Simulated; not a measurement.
# CdS: Seebeck coefficient of holes and electrons

Hawleyite (CdS), cubic, space group F4̄3m (No. 216), with a = 5.757 Å. Bands from the unnamed code (PBE and spin–orbit coupling, 18 × 18 × 18 k-points) were interpolated to a fine mesh. Transport follows from them with one relaxation time τ for all states and with bands that stay as they are when carriers are added. The cell was relaxed with LDA.

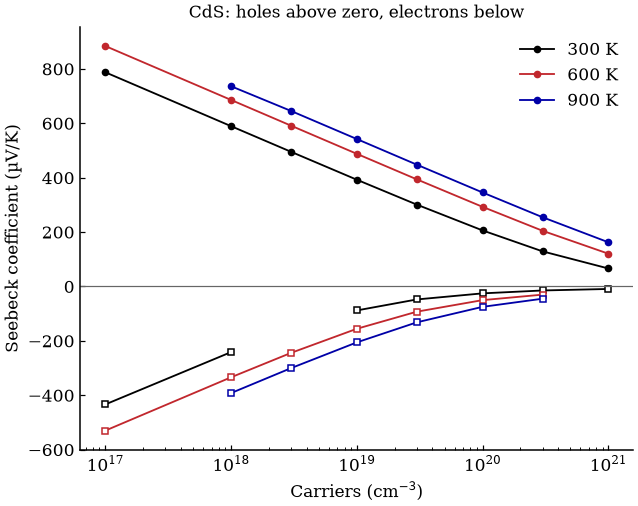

**Which carriers give the larger |S| at 300 K and 10²⁰ cm⁻³?** Holes: 206 µV/K against 25 µV/K.

**What is S of electrons at 10¹⁹ cm⁻³ and 300 K?** About −88 µV/K.

**What does heating to 900 K do to it?** |S| rises to 206 µV/K.

**Why does |S| fall with doping?** More carriers bring the Fermi level closer to the band of the electrons or into it, so that each carries less energy relative to the Fermi level.

Points that the mesh of k-points doesn't resolve are missing. Points at which carriers of both signs conduct are left out, since they hang on the gap, which PBE underestimates as a rule. PBE gives this crystal a gap of 1.21 eV, against about 2.5 eV measured; with it the electrons at Γ come out too light, so |S| of electrons is probably too small here. CdS usually takes another structure.

Values given without a source come from calculations.

Measured cost of this study's runs, whether or not they are used above (unnamed code, PBE, spin-orbit, CdS, 2 atoms, k-mesh 8×8×8, cutoff 420 eV), all on 2 threads of AMD EPYC 9B45 (Zen 5), shared host:

| run | dense mesh | wall time |
| --- | --- | --- |
| SCF | – | 1.7 s |
| SCF, dense-mesh levels and bands, from a saved state | 18×18×18 | 11 s |
| SCF and states at listed k-points, from a saved state | – | 6.1 s |
